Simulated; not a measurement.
Geometry relaxation, with input and output: ZrGa₈As₈Cl₄ (part 1 of 4)

The run: geometry relaxation of ZrGa₈As₈Cl₄ (slab, 21 atoms in the cell). Method and program: DFT PBE+D3(BJ), scalar-relativistic, plane waves, PAW, no spin polarisation.

The structure derives from an entry of the Crystallography Open Database. The input holds or restrains some coordinates. Forces given for the steps count only the free coordinates. It belongs to a series of runs on one base structure; here: 1 ZrCl4 a cell, flat, over a hollow As-Ga site. Figures and captions count atoms from 1; the log counts them from 0 in places.

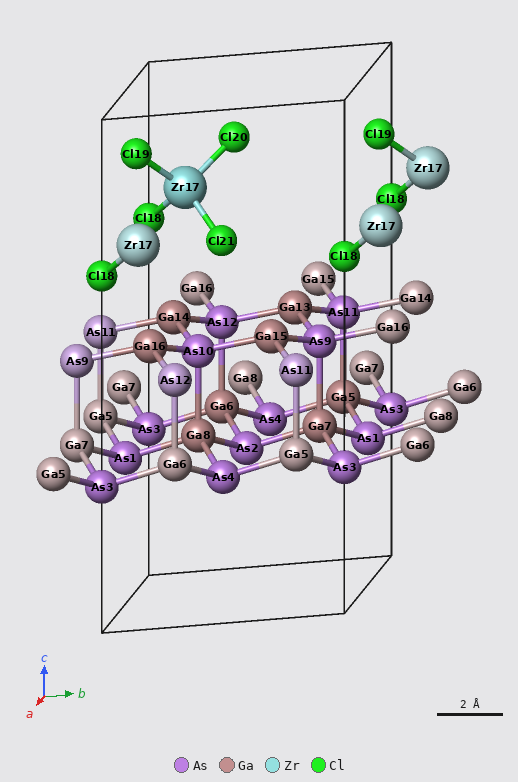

Fig. 1: The input geometry (ball-and-stick view of the cell of the calculation, with the vacuum cut short, seen slightly off an axis; neighbours outside the cell are drawn fainter; atoms are numbered from 1 in the order of the input). An atom can appear more than once, as a periodic image.

Results in brief

| quantity | value |
| --- | --- |
| outcome | converged under the restraints of the input |
| electrons treated | 264 |
| free energy | −77627.1351 eV |
| work function, top face | 3.75 eV |
| work function, bottom face | 5.31 eV |
| Fermi energy | 0.047 eV |
| gap on the k-point mesh | 0.05 eV |
| final volume | 1383.00 Å³ |
| work function (upper face) | 3.75 eV |
| largest force (length of the vector) at the end, held atoms and coordinates included | 0.331 eV/Å |
| hardware | 4 threads of Intel Xeon (Sapphire Rapids), 32 GiB of memory available, shared host |
| wall time | 2.5 min (CPU time 9 min) |
| peak memory | 4.1 GiB |

Notes

The program warns: the exchange-correlation potential is rough where the density is thin.

Input
```yaml
crystal:
  lattice:
    - [8.0267120191, 0.0, 0.0]
    - [-4.0133560095, 6.9513365174, 0.0]
    - [0.0, 0.0, 24.7866143248]
  atoms:
    - { symbol: As, position: [0.5, 0.0, 0.3227548505] }
    - { symbol: As, position: [0.5, 0.5, 0.3227548505] }
    - { symbol: As, position: [0.0, 0.0, 0.3227548505] }
    - { symbol: As, position: [0.0, 0.5, 0.3227548505] }
    - { symbol: Ga, position: [0.1666666667, 0.8333333333, 0.3558058697] }
    - { symbol: Ga, position: [0.1666666667, 0.3333333333, 0.3558058697] }
    - { symbol: Ga, position: [0.6666666667, 0.8333333333, 0.3558058697] }
    - { symbol: Ga, position: [0.6666666667, 0.3333333333, 0.3558058697] }
    - { symbol: As, position: [0.6666666667, 0.8333333333, 0.4648108988] }
    - { symbol: As, position: [0.6666666667, 0.3333333333, 0.4648108988] }
    - { symbol: As, position: [0.1666666667, 0.8333333333, 0.4648108988] }
    - { symbol: As, position: [0.1666666667, 0.3333333333, 0.4648108988] }
    - { symbol: Ga, position: [0.3333333333, 0.6666666667, 0.4877507456] }
    - { symbol: Ga, position: [0.3333333333, 0.1666666667, 0.4877507456] }
    - { symbol: Ga, position: [0.8333333333, 0.6666666667, 0.4877507456] }
    - { symbol: Ga, position: [0.8333333333, 0.1666666667, 0.4877507456] }
    - { symbol: Zr, position: [0.2614629236, 0.2007386009, 0.6493379615] }
    - { symbol: Cl, position: [0.0, 0.0, 0.5950667334] }
    - { symbol: Cl, position: [0.3423002048, 0.0147237076, 0.7036132241] }
    - { symbol: Cl, position: [0.1806256423, 0.3867534942, 0.7036132241] }
    - { symbol: Cl, position: [0.5229402112, 0.4014850671, 0.5950667334] }
basis:
  ecutwfc: 420
kpoints:
  mp_grid: { grid: [2, 2, 1] }
hamiltonian:
  xc: pbe
  dispersion: d3bj
scf:
  occupations: { method: gaussian, width: 0.05 }
output:
  forces: true
  eigenvalues: true
  write_density: true
  write_potential: true
  elf: true
  volumetric_format: npy
relax:
  adjacent_minimum: "off"
  f_tol: 0.04
  max_steps: 100
  constraints: [{ sites: [0, 1, 2, 3, 4, 5, 6, 7] }]
efield:
  axis: 3
  dipole_correction: true
  ramp_width: 0.04
```

Launch command:
```bash
dft run input.yaml --threads 4 --pin off --max-ram 10240MiB --backend cpu --events-out ev --progress --plain --runs-dir out
```

Output
```
Engine: dft, x86_64-unknown-linux-gnu
Pseudopotentials: kind: paw
Pseudopotential: As, paw, valence charge 15, recommended cutoff 420 eV (normal), As.paw
Pseudopotential: Ga, paw, valence charge 13, recommended cutoff 420 eV (normal), Ga.paw
Pseudopotential: Zr, paw, valence charge 12, recommended cutoff 420 eV (normal), Zr.paw
Pseudopotential: Cl, paw, valence charge 7, recommended cutoff 420 eV (normal), Cl.paw
Functional definition: PBE
  parameter kappa = 0.804
  parameter beta = 0.06672455060314922
  exchange = pbe_x(kappa = kappa, mu = beta*pi^2/3)
  correlation = pbe_c(beta = beta)
Crystal: 21 atoms, lattice volume = 1383.003 Å³
Basis set: ecut = 420 eV, 27197 PW (Γ), exchange–correlation on 108×108×360 points (8 copies of the dense FFT grid, shifted against one another)
Bands: 159, of which v1, the nominal top of the filled ones, is band 132 counted from 1 (131 counted from 0)
Symmetry: 1 space group operations
Space group: P1 (ITA 1), of the structure as read, at distance tolerance 1.1e-4 Å
k-points: 4
Non-local potential: As, projectors of the file, l = 0: 2, l = 1: 2, l = 2: 3, l = 3: 1
Non-local potential: Ga, projectors of the file, l = 0: 2, l = 1: 2, l = 2: 3, l = 3: 1
Non-local potential: Zr, projectors of the file, l = 0: 3, l = 1: 2, l = 2: 2, l = 3: 2
Non-local potential: Cl, projectors of the file, l = 0: 2, l = 1: 2, l = 2: 2
PAW form: soft (Blöchl's): semilocal exchange-correlation on the pseudo side does not see the compensation charge
PAW one-centre angular grid: As, 590 points (default); XC on 64 Gauss nodes
PAW one-centre angular grid: Ga, 590 points (default); XC on 64 Gauss nodes
PAW one-centre angular grid: Zr, 590 points (default); XC on 64 Gauss nodes
PAW one-centre angular grid: Cl, 110 points (default); XC on 64 Gauss nodes
Initial density: superposition of atomic densities (neutral atoms: chi_scale 0, normalization atom), corrected by the library's trained network
Initial wavefunctions: pseudopotential atomic-orbital guess
Functional: x = pbe(κ = 0.804, μ = 0.2195149727645171), c = pbe(β = 0.06672455060314922)
SCF iter   1: F=—  HF=-77627.217022 eV  |F-HF|=—  |Δ(HF+E_count)|=         —  Δρ=2.51e-3  dr2=1.96e0  ethr=1.77e-3  p=0.225 e·Å  D=2.95e-2 V/Å  ΔV_dip=-0.73 eV  dr2_dipole=9.04e-1  V_vac-E_F(+/−)=4.56/5.29 eV  ⟨swp⟩=6.0  Hψ=2469  notcnv=0  defer=32
efield: sawtooth ramp at fractional position 0.9932 (placed from the atoms, in the widest stretch of the axis that holds none; the zero of the levels goes with the place), width 0.0400; the density the first Hamiltonian is built on has a dipole p = 0.225 e·Å; the dipole correction subtracts the counter field D = 2.95e-2 V/Å, which shifts the + side's vacuum level by -0.73 eV against the − side's; the planar-averaged density in the ramp window peaks in size at 3.3e-5 e/Å³
preconditioner: auto → Resta (q_TF=auto, 2.070 Å⁻¹)  ε∞=2.1  [insulator: Δε(μ)=0.196 eV  Ē_g=12.917 eV  σ=0.050 eV  W_gap=0.99  n_scr=214 (ndim 8)  ℏωp=13.2 eV  f_vac=0.596  D(μ)=0.34/eV (n_scr^D=0)  ε∞_Penn≈2.1  vacuum switching on, ρ_ref=1.2e-2 e/Å³]
SCF iter   2: F=—  HF=-77635.333708 eV  |F-HF|=—  |Δ(HF+E_count)|=    8.12e0  Δρ=4.36e-2  dr2=4.43e2  ethr=7.44e-4  p=1.231 e·Å  D=1.61e-1 V/Å  ΔV_dip=-3.99 eV  dr2_dipole=2.15e2  V_vac-E_F(+/−)=2.82/6.81 eV  ⟨swp⟩=3.0  Hψ=863  notcnv=0  defer=74  recentre
preconditioner: auto → LDOS  [metal: Δε(μ)=0.020 eV  Ē_g=12.619 eV  σ=0.050 eV  W_gap=0.22  n_scr=214 (ndim 8)  ℏωp=13.2 eV  f_vac=0.596  D(μ)=27.54/eV (n_scr^D=176)  β→1.0]
SCF iter   3: F=—  HF=-77627.177791 eV  |F-HF|=—  |Δ(HF+E_count)|=    8.16e0  Δρ=2.20e-3  dr2=1.58e0  ethr=7.44e-4  p=0.246 e·Å  D=3.22e-2 V/Å  ΔV_dip=-0.80 eV  dr2_dipole=7.46e-1  V_vac-E_F(+/−)=4.51/5.31 eV  ⟨swp⟩=3.0  Hψ=850  notcnv=0  defer=49
SCF iter   4: F=—  HF=-77627.113891 eV  |F-HF|=—  |Δ(HF+E_count)|=   6.39e-2  Δρ=1.63e-3  dr2=8.03e-1  ethr=5.97e-4  p=0.310 e·Å  D=4.06e-2 V/Å  ΔV_dip=-1.01 eV  dr2_dipole=4.08e-1  V_vac-E_F(+/−)=4.34/5.35 eV  ⟨swp⟩=1.0  Hψ=732  notcnv=0  defer=54
SCF iter   5: F=—  HF=-77627.069358 eV  |F-HF|=—  |Δ(HF+E_count)|=   4.45e-2  Δρ=1.76e-3  dr2=2.67e-1  ethr=3.04e-4  p=0.427 e·Å  D=5.59e-2 V/Å  ΔV_dip=-1.38 eV  dr2_dipole=1.39e-2  V_vac-E_F(+/−)=3.99/5.37 eV  ⟨swp⟩=2.0  Hψ=626  notcnv=0  defer=64
SCF iter   6: F=—  HF=-77627.068891 eV  |F-HF|=—  |Δ(HF+E_count)|=   4.68e-4  Δρ=1.34e-3  dr2=3.97e-1  ethr=1.01e-4  p=0.401 e·Å  D=5.25e-2 V/Å  ΔV_dip=-1.30 eV  dr2_dipole=1.87e-1  V_vac-E_F(+/−)=4.08/5.38 eV  ⟨swp⟩=1.0  Hψ=732  notcnv=0  defer=84
SCF iter   7: F=—  HF=-77627.079618 eV  |F-HF|=—  |Δ(HF+E_count)|=   1.07e-2  Δρ=2.06e-3  dr2=8.75e-1  ethr=1.01e-4  p=0.422 e·Å  D=5.52e-2 V/Å  ΔV_dip=-1.37 eV  dr2_dipole=3.52e-1  V_vac-E_F(+/−)=4.00/5.37 eV  ⟨swp⟩=1.5  Hψ=556  notcnv=0  defer=84
SCF iter   8: F=—  HF=-77627.039928 eV  |F-HF|=—  |Δ(HF+E_count)|=   3.97e-2  Δρ=1.18e-3  dr2=1.32e-1  ethr=1.01e-4  p=0.465 e·Å  D=6.08e-2 V/Å  ΔV_dip=-1.51 eV  dr2_dipole=2.46e-2  V_vac-E_F(+/−)=3.86/5.36 eV  ⟨swp⟩=2.0  Hψ=625  notcnv=0  defer=84
SCF iter   9: F=—  HF=-77627.032393 eV  |F-HF|=—  |Δ(HF+E_count)|=   7.53e-3  Δρ=8.57e-4  dr2=1.35e-1  ethr=5.00e-5  p=0.478 e·Å  D=6.25e-2 V/Å  ΔV_dip=-1.55 eV  dr2_dipole=5.98e-2  V_vac-E_F(+/−)=3.83/5.38 eV  ⟨swp⟩=2.8  Hψ=758  notcnv=0  defer=67
SCF iter  10: F=—  HF=-77627.027259 eV  |F-HF|=—  |Δ(HF+E_count)|=   5.13e-3  Δρ=2.25e-3  dr2=7.97e-1  ethr=5.00e-5  p=0.537 e·Å  D=7.03e-2 V/Å  ΔV_dip=-1.74 eV  dr2_dipole=3.51e-1  V_vac-E_F(+/−)=3.67/5.42 eV  ⟨swp⟩=2.0  Hψ=637  notcnv=0  defer=67  recentre
SCF iter  11: F=—  HF=-77627.025312 eV  |F-HF|=—  |Δ(HF+E_count)|=   1.95e-3  Δρ=7.48e-4  dr2=8.30e-2  ethr=5.00e-5  p=0.498 e·Å  D=6.52e-2 V/Å  ΔV_dip=-1.62 eV  dr2_dipole=3.21e-2  V_vac-E_F(+/−)=3.78/5.39 eV  ⟨swp⟩=1.5  Hψ=736  notcnv=0  defer=63
SCF iter  12: F=—  HF=-77627.020166 eV  |F-HF|=—  |Δ(HF+E_count)|=   5.15e-3  Δρ=9.18e-4  dr2=9.59e-2  ethr=3.15e-5  p=0.534 e·Å  D=6.99e-2 V/Å  ΔV_dip=-1.73 eV  dr2_dipole=3.42e-2  V_vac-E_F(+/−)=3.67/5.41 eV  ⟨swp⟩=1.2  Hψ=574  notcnv=0  defer=63
SCF iter  13: F=—  HF=-77627.018645 eV  |F-HF|=—  |Δ(HF+E_count)|=   1.52e-3  Δρ=9.07e-5  dr2=4.08e-4  ethr=3.15e-5  p=0.527 e·Å  D=6.89e-2 V/Å  ΔV_dip=-1.71 eV  dr2_dipole=6.87e-6  V_vac-E_F(+/−)=3.69/5.40 eV  ⟨swp⟩=1.0  Hψ=573  notcnv=0  defer=63
SCF iter  14: F=—  HF=-77627.018814 eV  |F-HF|=—  |Δ(HF+E_count)|=   1.69e-4  Δρ=8.70e-5  dr2=7.19e-4  ethr=1.55e-7  p=0.528 e·Å  D=6.90e-2 V/Å  ΔV_dip=-1.71 eV  dr2_dipole=2.35e-4  V_vac-E_F(+/−)=3.69/5.40 eV  ⟨swp⟩=1.2  Hψ=589  notcnv=0  defer=63
SCF iter  15: F=—  HF=-77627.018802 eV  |F-HF|=—  |Δ(HF+E_count)|=   1.27e-5  Δρ=3.58e-5  dr2=1.04e-4  ethr=1.55e-7  p=0.527 e·Å  D=6.90e-2 V/Å  ΔV_dip=-1.71 eV  dr2_dipole=3.11e-5  V_vac-E_F(+/−)=3.69/5.40 eV  ⟨swp⟩=1.0  Hψ=573  notcnv=0  defer=63
SCF iter  16: F=—  HF=-77627.018803 eV  |F-HF|=—  |Δ(HF+E_count)|=   1.70e-6  Δρ=3.85e-5  dr2=1.84e-4  ethr=3.96e-8  p=0.527 e·Å  D=6.90e-2 V/Å  ΔV_dip=-1.71 eV  dr2_dipole=6.91e-5  V_vac-E_F(+/−)=3.69/5.40 eV  ⟨swp⟩=1.2  Hψ=574  notcnv=0  defer=63
SCF iter  17: F=-77627.018779 eV  HF=-77627.018800 eV  |F-HF|=2.07e-5  |Δ(HF+E_count)|=   3.32e-6  Δρ=1.12e-5  dr2=1.59e-5  ethr=1.52e-8  p=0.527 e·Å  D=6.89e-2 V/Å  ΔV_dip=-1.71 eV  dr2_dipole=5.82e-6  V_vac-E_F(+/−)=3.69/5.40 eV  ⟨swp⟩=22.2  Hψ=5716  notcnv=0
SCF 1 converged in 17 iterations: F = -77627.018779 eV  dr2 = 1.59e-5
  greatest PAW one-centre occupation: 0.999 electrons in one spin orbital (limit 2), on the As atom at site 2 (counted from 0), in its partial waves of l = 2
relax step   1: F+E_penalty+E_count = -77627.01877921 eV  Δ(F+E_penalty+E_count) = +0.000e0 eV  max|allowed force component| = 4.227e-1 eV/Å  Δτ_max = 0.0000 Å  (17 SCF iters, dr2 threshold 4.00e-5 eV, accepted)
Initial density: handed on by an earlier stage of this run
Initial wavefunctions: those handed on with the density
iter 1 solved again at ethr=1.27e-4 eV; its pass at ethr=3.10e-3 eV (dr2=3.35e-1 eV) is discarded
SCF iter   1: F=—  HF=-77627.113600 eV  |F-HF|=—  |Δ(HF+E_count)|=         —  Δρ=3.78e-3  dr2=2.94e-1  ethr=1.27e-4  p=0.527 e·Å  D=6.89e-2 V/Å  ΔV_dip=-1.71 eV  dr2_dipole=4.27e-2  V_vac-E_F(+/−)=3.68/5.39 eV  ⟨swp⟩=1.8  Hψ=2101  notcnv=0  defer=63
efield: sawtooth ramp at fractional position 0.9932 (handed on by an earlier solve), width 0.0400; the density the first Hamiltonian is built on has a dipole p = 0.527 e·Å; the dipole correction subtracts the counter field D = 6.89e-2 V/Å, which shifts the + side's vacuum level by -1.71 eV against the − side's; the planar-averaged density in the ramp window peaks in size at 5.1e-6 e/Å³
preconditioner: auto → LDOS  [metal: Δε(μ)=0.029 eV  Ē_g=12.787 eV  σ=0.050 eV  W_gap=0.31  n_scr=214 (ndim 8)  ℏωp=13.2 eV  f_vac=0.595  D(μ)=16.57/eV (n_scr^D=64)  β→1.0]
SCF iter   2: F=—  HF=-77627.108339 eV  |F-HF|=—  |Δ(HF+E_count)|=   5.26e-3  Δρ=1.67e-3  dr2=1.40e-1  ethr=1.11e-4  p=0.530 e·Å  D=6.94e-2 V/Å  ΔV_dip=-1.72 eV  dr2_dipole=2.51e-2  V_vac-E_F(+/−)=3.68/5.40 eV  ⟨swp⟩=3.0  Hψ=1032  notcnv=0  defer=63
SCF iter   3: F=—  HF=-77627.094139 eV  |F-HF|=—  |Δ(HF+E_count)|=   1.42e-2  Δρ=6.24e-4  dr2=1.71e-2  ethr=5.31e-5  p=0.534 e·Å  D=6.99e-2 V/Å  ΔV_dip=-1.73 eV  dr2_dipole=2.67e-3  V_vac-E_F(+/−)=3.67/5.40 eV  ⟨swp⟩=2.0  Hψ=972  notcnv=0  defer=63
SCF iter   4: F=—  HF=-77627.092682 eV  |F-HF|=—  |Δ(HF+E_count)|=   1.46e-3  Δρ=3.13e-4  dr2=3.32e-3  ethr=6.47e-6  p=0.533 e·Å  D=6.98e-2 V/Å  ΔV_dip=-1.73 eV  dr2_dipole=5.25e-4  V_vac-E_F(+/−)=3.67/5.40 eV  ⟨swp⟩=2.0  Hψ=733  notcnv=0  defer=63
SCF iter   5: F=—  HF=-77627.092764 eV  |F-HF|=—  |Δ(HF+E_count)|=   8.23e-5  Δρ=2.07e-4  dr2=1.95e-3  ethr=1.26e-6  p=0.533 e·Å  D=6.98e-2 V/Å  ΔV_dip=-1.73 eV  dr2_dipole=4.64e-4  V_vac-E_F(+/−)=3.67/5.40 eV  ⟨swp⟩=2.2  Hψ=808  notcnv=0  defer=63
SCF iter   6: F=—  HF=-77627.092778 eV  |F-HF|=—  |Δ(HF+E_count)|=   1.39e-5  Δρ=1.35e-4  dr2=7.22e-4  ethr=7.39e-7  p=0.534 e·Å  D=6.98e-2 V/Å  ΔV_dip=-1.73 eV  dr2_dipole=1.44e-4  V_vac-E_F(+/−)=3.67/5.40 eV  ⟨swp⟩=1.2  Hψ=574  notcnv=0  defer=63
SCF iter   7: F=—  HF=-77627.092760 eV  |F-HF|=—  |Δ(HF+E_count)|=   1.78e-5  Δρ=3.74e-5  dr2=4.35e-5  ethr=2.74e-7  p=0.533 e·Å  D=6.97e-2 V/Å  ΔV_dip=-1.73 eV  dr2_dipole=9.44e-6  V_vac-E_F(+/−)=3.67/5.40 eV  ⟨swp⟩=2.0  Hψ=830  notcnv=0  defer=63
SCF iter   8: F=-77627.092758 eV  HF=-77627.092764 eV  |F-HF|=5.50e-6  |Δ(HF+E_count)|=   3.70e-6  Δρ=1.64e-5  dr2=1.10e-5  ethr=4.23e-9  p=0.533 e·Å  D=6.97e-2 V/Å  ΔV_dip=-1.73 eV  dr2_dipole=2.06e-6  V_vac-E_F(+/−)=3.67/5.40 eV  ⟨swp⟩=22.0  Hψ=6520  notcnv=0
SCF 2 converged in 8 iterations: F = -77627.092758 eV  dr2 = 1.10e-5
relax step   2: F+E_penalty+E_count = -77627.09275848 eV  Δ(F+E_penalty+E_count) = -7.398e-2 eV  max|allowed force component| = 6.741e-2 eV/Å  Δτ_max = 0.1913 Å  (8 SCF iters, dr2 threshold 1.12e-5 eV, accepted)
[... from here on the SCF iterations and repeated set-up lines of each step are left out, up to the last step ...]
SCF 3 converged in 12 iterations: F = -77627.113606 eV  dr2 = 4.40e-8
relax step   3: F+E_penalty+E_count = -77627.11360582 eV  Δ(F+E_penalty+E_count) = -2.085e-2 eV  max|allowed force component| = 1.424e-1 eV/Å  Δτ_max = 0.2000 Å  (12 SCF iters, accepted)
SCF 4 converged in 11 iterations: F = -77627.121095 eV  dr2 = 6.66e-8
relax step   4: F+E_penalty+E_count = -77627.12109481 eV  Δ(F+E_penalty+E_count) = -7.489e-3 eV  max|allowed force component| = 3.416e-2 eV/Å  Δτ_max = 0.1519 Å  (11 SCF iters, accepted)
SCF 5 converged in 12 iterations: F = -77627.128278 eV  dr2 = 5.22e-8
relax step   5: F+E_penalty+E_count = -77627.12827771 eV  Δ(F+E_penalty+E_count) = -7.183e-3 eV  max|allowed force component| = 3.689e-2 eV/Å  Δτ_max = 0.1916 Å  (12 SCF iters, accepted)
SCF 6 converged in 12 iterations: F = -77627.127453 eV  dr2 = 4.50e-8
relax step   6: F+E_penalty+E_count = -77627.12745297 eV  Δ(F+E_penalty+E_count) = +8.247e-4 eV  max|allowed force component| = 8.984e-2 eV/Å  Δτ_max = 0.1950 Å  (12 SCF iters, rejected (line search))
SCF 7 converged in 11 iterations: F = -77627.132336 eV  dr2 = 7.39e-8
relax step   7: F+E_penalty+E_count = -77627.13233561 eV  Δ(F+E_penalty+E_count) = -4.058e-3 eV  max|allowed force component| = 2.006e-2 eV/Å  Δτ_max = 0.0950 Å  (11 SCF iters, accepted)
```
